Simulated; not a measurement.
# Mg: energies, forces and stress near the listed structure

How do energy, forces, pressure and gap of Mg change under further strains and shifts, distortions that keep the symmetry, other functionals? Each case is one self-consistent run.

Program: an electronic-structure code. Level of theory: DFT PBEsol, scalar-relativistic, plane waves, PAW. These are calculated values, not measurements.

1 further run of the same task is left out (it didn't finish).

## 1. The system as given

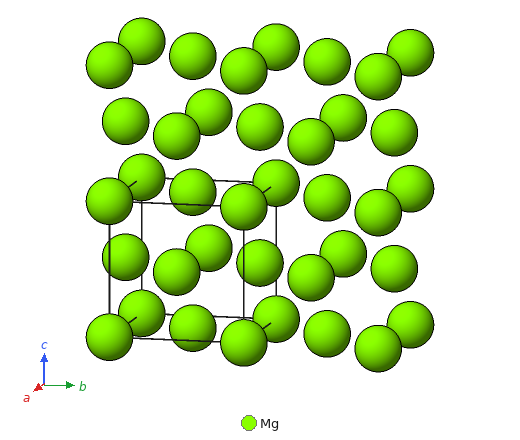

Start, viewed slightly off an axis; magnesium green. 1×2×2 cells are drawn. Atoms on the faces are drawn again on the opposite ones. The cell drawn here is the conventional one.

Structure file:

```cif
data_structure
_symmetry_space_group_name_H-M 'P 1'
_symmetry_Int_Tables_number 1
_cell_length_a 3.1739
_cell_length_b 3.1739
_cell_length_c 3.1739
_cell_angle_alpha 60.000
_cell_angle_beta 60.000
_cell_angle_gamma 60.000
_cell_volume 22.61
loop_
_atom_site_label
_atom_site_type_symbol
_atom_site_fract_x
_atom_site_fract_y
_atom_site_fract_z
_atom_site_occupancy
Mg1 Mg 0.00000 0.00000 0.00000 1
```

The structure comes from the Materials Project (structure only).

## 2. A change within the space group

Against the listed cell: strain xx, yy, zz, yz, xz, xy = +0.2, +0.2, +0.2, +0.0, +0.0, +0.0 %.

input.yaml

```yaml
crystal:
  lattice:
    - [0.0, 2.2489689376, 2.2489689376]
    - [2.2489689376, 0.0, 2.2489689376]
    - [2.2489689376, 2.2489689376, 0.0]
  atoms:
    - { symbol: Mg, position: [0.0, 0.0, 0.0] }
basis:
  ecutwfc: 420
kpoints:
  mp_grid: { grid: [16, 16, 16] }
hamiltonian:
  xc: pbesol
scf:
  occupations: { method: gaussian, width: 0.1 }
output:
  forces: true
  stress: true
  eigenvalues: true
  write_density: true
  write_potential: true
  elf: true
  volumetric_format: npy
```

Command:

```console
$ dft run input.yaml --threads 1 --pin off --max-ram 1331MiB --backend cpu --events-out ev --progress --plain --runs-dir out
```

The log of the run, cut to the lines that bear on the results:

```text
Warning: RAYON_NUM_THREADS=1 ignored (pool sized by the plan → 1); use --threads N
[...]
Pseudopotentials: kind: paw
Pseudopotential: Mg, paw, valence charge 10, recommended cutoff 420 eV (normal), Mg.paw
Functional definition: PBEsol
[...]
Crystal: 1 atoms, lattice volume = 22.750 Å³
Basis set: ecut = 420 eV, 459 PW (Γ), exchange–correlation on 48×48×48 points (8 copies of the dense FFT grid, shifted against one another)
Bands: 9, of which v1, the nominal top of the filled ones, is band 5 counted from 1 (4 counted from 0)
Symmetry: 48 space group operations
Space group: Fm-3m (ITA 225), of the structure as read, at distance tolerance 2.8e-5 Å
k-points: 145 of 4096
[...]
SCF iter   1: F=—  HF=-1912.037697 eV  |F-HF|=—  |Δ(HF+E_count)|=         —  Δρ=2.02e-3  dr2=3.59e-4  ethr=1.77e-3  ⟨swp⟩=5.3  Hψ=9059  notcnv=0
[...]
SCF iter   6: F=-1912.037296 eV  HF=-1912.037296 eV  |F-HF|=9.09e-12  |Δ(HF+E_count)|=  4.92e-10  Δρ=2.54e-7  dr2=8.93e-12  ethr=9.54e-12  ⟨swp⟩=4.5  Hψ=5868  notcnv=0
[...]
SCF converged after 6 iterations
Free energy (F): -1912.037296 eV
[...]
E sigma→0 (E₀):  -1912.035877 eV
Entropy (-TS):   -0.002837 eV (-2.837 meV/atom)
Fermi energy:    5.657793 eV
[...]
--- Forces (eV/Å), atoms counted from 1 ---
  atom   1  Mg     0.00000000     0.00000000    -0.00000000
[...]
--- Stress (GPa, compression-positive) ---
       -0.110322      -0.000000       0.000000
       -0.000000      -0.110322      -0.000000
        0.000000       0.000000      -0.110322
  P = ⅓ Tr σ = -0.1103 GPa (-1.103 kbar)
--- Band table (eV; the first three rows and the last of 145) ---
  k-point 0: bands = ["-69.9526", "-36.8772", "-36.8772", "-36.8772", "-1.2884", "18.0856", "18.0856", "18.0856", "20.0518"]
[...]
```

It took 5.8 s on 1 thread of an x86-64 CPU, shared host; peak memory 0.31 GiB.

Axes a, b and c in the maps are those of this run's conventional cell (a, b, c = 4.498, 4.498, 4.498 Å).

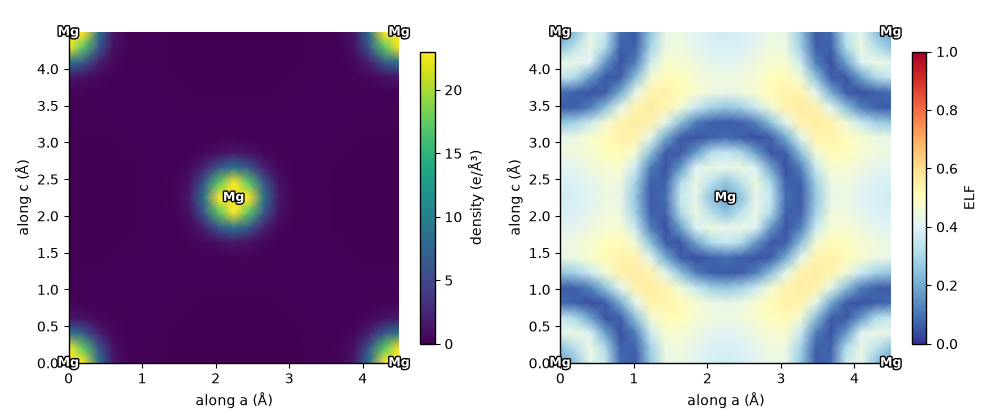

Density (left) and ELF (right) in a lattice plane of the grid's cell (edges 4.50 and 4.50 Å, at 0.000 of the third edge), which holds Mg. Only atoms in the plane are labelled; the density scale stops at 23.02 e/Å³. Both are smooth fields of the valence electrons: close to the nuclei they are not physical.

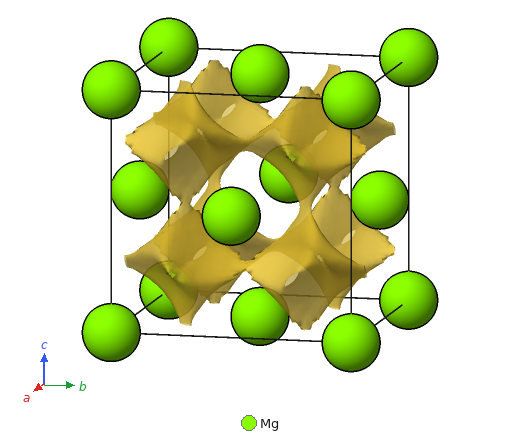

Surface of ELF = 0.56, drawn in one cell.

Outside the cores ELF peaks at 0.62 between the atoms, 1.9 Å from Mg.

## 3. A change within the space group

Against the listed cell: strain xx, yy, zz, yz, xz, xy = +3.3, +3.3, +3.3, +0.0, +0.0, +0.0 %.

input.yaml

```yaml
crystal:
  lattice:
    - [0.0, 2.3193039206, 2.3193039206]
    - [2.3193039206, 0.0, 2.3193039206]
    - [2.3193039206, 2.3193039206, 0.0]
  atoms:
    - { symbol: Mg, position: [0.0, 0.0, 0.0] }
basis:
  ecutwfc: 420
kpoints:
  mp_grid: { grid: [16, 16, 16] }
hamiltonian:
  xc: pbesol
scf:
  occupations: { method: gaussian, width: 0.1 }
output:
  forces: true
  stress: true
  eigenvalues: true
  populations: true
```

Command:

```console
$ dft run input.yaml --threads 1 --pin off --max-ram 1331MiB --backend cpu --events-out ev --progress --plain --runs-dir out
```

The log of the run, cut to the lines that bear on the results:

```text
Warning: RAYON_NUM_THREADS=1 ignored (pool sized by the plan → 1); use --threads N
[...]
[... 3 set-up lines as earlier in the session ...]
[...]
Crystal: 1 atoms, lattice volume = 24.952 Å³
Basis set: ecut = 420 eV, 531 PW (Γ), exchange–correlation on 48×48×48 points (8 copies of the dense FFT grid, shifted against one another)
Bands: 9, of which v1, the nominal top of the filled ones, is band 5 counted from 1 (4 counted from 0)
[... 1 set-up line as earlier in the session ...]
Space group: Fm-3m (ITA 225), of the structure as read, at distance tolerance 2.9e-5 Å
k-points: 145 of 4096
[...]
SCF iter   1: F=—  HF=-1912.015390 eV  |F-HF|=—  |Δ(HF+E_count)|=         —  Δρ=1.69e-3  dr2=2.62e-4  ethr=1.77e-3  ⟨swp⟩=5.4  Hψ=9084  notcnv=0
[...]
SCF iter   6: F=-1912.015108 eV  HF=-1912.015108 eV  |F-HF|=2.09e-10  |Δ(HF+E_count)|=   7.64e-9  Δρ=1.06e-6  dr2=1.04e-10  ethr=6.59e-11  ⟨swp⟩=2.0  Hψ=3981  notcnv=0
[...]
SCF converged after 6 iterations
Free energy (F): -1912.015108 eV
[...]
E sigma→0 (E₀):  -1912.013740 eV
Entropy (-TS):   -0.002735 eV (-2.735 meV/atom)
Fermi energy:    4.932339 eV
[...]
--- Forces (eV/Å), atoms counted from 1 ---
  atom   1  Mg     0.00000000     0.00000000    -0.00000000
[...]
--- Stress (GPa, compression-positive) ---
       -2.896396       0.000000       0.000000
        0.000000      -2.896396      -0.000000
       -0.000000       0.000000      -2.896396
  P = ⅓ Tr σ = -2.8964 GPa (-28.964 kbar)
--- Band table (eV; the first three rows and the last of 145) ---
  k-point 0: bands = ["-70.8234", "-37.7527", "-37.7527", "-37.7527", "-1.6295", "16.7922", "16.7922", "16.7922", "18.2917"]
[...]
--- Löwdin populations: 1 site ---
  site symbol       q [e]
     0     Mg      9.4818
  spilling = 0.051818 (of n_electrons = 10.000000)
```

It took 5.9 s on 1 thread of an x86-64 CPU, shared host; peak memory 0.31 GiB.

Site by site:

```csv
atom,Löwdin electrons
Mg1,9.48
```

The Löwdin counts miss 0.52 of the 10 electrons, which the atomic orbitals do not span, so they are no charges.

## 4. A change within a subgroup

What differs from the listed cell: strain xx, yy, zz, yz, xz, xy = +4.3, +4.3, +4.3, +4.0, -4.0, -4.0 %.

input.yaml

```yaml
crystal:
  lattice:
    - [-0.17954048, 2.4309780992, 2.4309780992]
    - [2.2514376192, 0.0, 2.2514376192]
    - [2.2514376192, 2.2514376192, 0.0]
  atoms:
    - { symbol: Mg, position: [0.0, 0.0, 0.0] }
basis:
  ecutwfc: 420
kpoints:
  mp_grid: { grid: [14, 15, 15] }
hamiltonian:
  xc: pbesol
scf:
  occupations: { method: gaussian, width: 0.1 }
output:
  forces: true
  stress: true
  eigenvalues: true
```

Command:

```console
$ dft run input.yaml --threads 1 --pin off --max-ram 1331MiB --backend cpu --events-out ev --progress --plain --runs-dir out
```

The log of the run, cut to the lines that bear on the results:

```text
Warning: crystal.symmetry: narrowed to the stabiliser of the k-point mesh — unitary ops 12 → 4; excluded 8 operations that carry a point of the 14×15×15 mesh (shift [0, 0, 0]) off the mesh (the run samples exactly the mesh kpoints.mp_grid names, as under crystal.symmetry.detect: false, [...]
Warning: RAYON_NUM_THREADS=1 ignored (pool sized by the plan → 1); use --threads N
[...]
[... 3 set-up lines as earlier in the session ...]
[...]
Crystal: 1 atoms, lattice volume = 25.555 Å³
Basis set: ecut = 420 eV, 507 PW (Γ), exchange–correlation on 48×48×48 points (8 copies of the dense FFT grid, shifted against one another)
Bands: 9, of which v1, the nominal top of the filled ones, is band 5 counted from 1 (4 counted from 0)
Symmetry: 4 space group operations
k-points: 848 of 3150
[...]
SCF iter   1: F=—  HF=-1911.983163 eV  |F-HF|=—  |Δ(HF+E_count)|=         —  Δρ=1.62e-3  dr2=2.62e-4  ethr=1.77e-3  ⟨swp⟩=5.5  Hψ=53424  notcnv=0
[...]
SCF iter   6: F=-1911.982878 eV  HF=-1911.982878 eV  |F-HF|=3.48e-11  |Δ(HF+E_count)|=   1.09e-9  Δρ=5.61e-7  dr2=3.93e-11  ethr=4.46e-11  ⟨swp⟩=1.8  Hψ=25103  notcnv=0
[...]
SCF converged after 6 iterations
Free energy (F): -1911.982878 eV
[...]
E sigma→0 (E₀):  -1911.981580 eV
Entropy (-TS):   -0.002596 eV (-2.596 meV/atom)
Fermi energy:    4.729618 eV
[...]
--- Forces (eV/Å), atoms counted from 1 ---
  atom   1  Mg     0.00000000     0.00000000    -0.00000000
[...]
--- Stress (GPa, compression-positive) ---
       -2.877569       1.089402       1.089402
        1.089402      -3.001805      -1.278751
        1.089402      -1.278751      -3.001805
  P = ⅓ Tr σ = -2.9604 GPa (-29.604 kbar)
--- Band table (eV; the first three rows and the last of 848) ---
  k-point 0: bands = ["-71.0316", "-37.9715", "-37.9561", "-37.9558", "-1.7162", "14.5498", "15.1550", "17.4006", "17.4006"]
[...]
```

It took 22 s on 1 thread of an x86-64 CPU, shared host; peak memory 0.48 GiB.

## 5. Another functional, on a distorted cell: PBE

The change: strain xx, yy, zz, yz, xz, xy = +0.5, +0.5, +0.5, +0.0, +0.0, +0.0 %.

input.yaml

```yaml
crystal:
  lattice:
    - [0.0, 2.255836361, 2.255836361]
    - [2.255836361, 0.0, 2.255836361]
    - [2.255836361, 2.255836361, 0.0]
  atoms:
    - { symbol: Mg, position: [0.0, 0.0, 0.0] }
basis:
  ecutwfc: 420
kpoints:
  mp_grid: { grid: [16, 16, 16] }
hamiltonian:
  xc: pbe
scf:
  occupations: { method: gaussian, width: 0.1 }
output:
  forces: true
  stress: true
  eigenvalues: true
```

Command:

```console
$ dft run input.yaml --threads 1 --pin off --max-ram 1331MiB --backend cpu --events-out ev --progress --plain --runs-dir out
```

The log of the run, cut to the lines that bear on the results:

```text
Warning: RAYON_NUM_THREADS=1 ignored (pool sized by the plan → 1); use --threads N
[...]
[... 2 set-up lines as earlier in the session ...]
Functional definition: PBE
[...]
Crystal: 1 atoms, lattice volume = 22.959 Å³
Basis set: ecut = 420 eV, 459 PW (Γ), exchange–correlation on 48×48×48 points (8 copies of the dense FFT grid, shifted against one another)
Bands: 9, of which v1, the nominal top of the filled ones, is band 5 counted from 1 (4 counted from 0)
[... 2 set-up lines as earlier in the session ...]
k-points: 145 of 4096
[...]
SCF iter   1: F=—  HF=-1923.789107 eV  |F-HF|=—  |Δ(HF+E_count)|=         —  Δρ=4.44e-4  dr2=1.85e-5  ethr=1.77e-3  ⟨swp⟩=5.3  Hψ=9114  notcnv=0
[...]
SCF iter   6: F=-1923.789231 eV  HF=-1923.789231 eV  |F-HF|=8.07e-11  |Δ(HF+E_count)|=   2.87e-9  Δρ=7.63e-7  dr2=6.72e-11  ethr=3.84e-11  ⟨swp⟩=2.0  Hψ=3979  notcnv=0
[...]
SCF converged after 6 iterations
Free energy (F): -1923.789231 eV
[...]
E sigma→0 (E₀):  -1923.787825 eV
Entropy (-TS):   -0.002813 eV (-2.813 meV/atom)
Fermi energy:    5.629468 eV
[...]
--- Forces (eV/Å), atoms counted from 1 ---
  atom   1  Mg     0.00000000     0.00000000     0.00000000
[...]
--- Stress (GPa, compression-positive) ---
        0.256375      -0.000000      -0.000000
       -0.000000       0.256375       0.000000
       -0.000000       0.000000       0.256375
  P = ⅓ Tr σ = 0.2564 GPa (2.564 kbar)
--- Band table (eV; the first three rows and the last of 145) ---
  k-point 0: bands = ["-70.3440", "-37.0816", "-37.0816", "-37.0816", "-1.2817", "17.9805", "17.9805", "17.9805", "19.9341"]
[...]
```

It took 4.3 s on 1 thread of an x86-64 CPU, shared host; peak memory 0.3 GiB.

(Continued in part 2 of 2.)
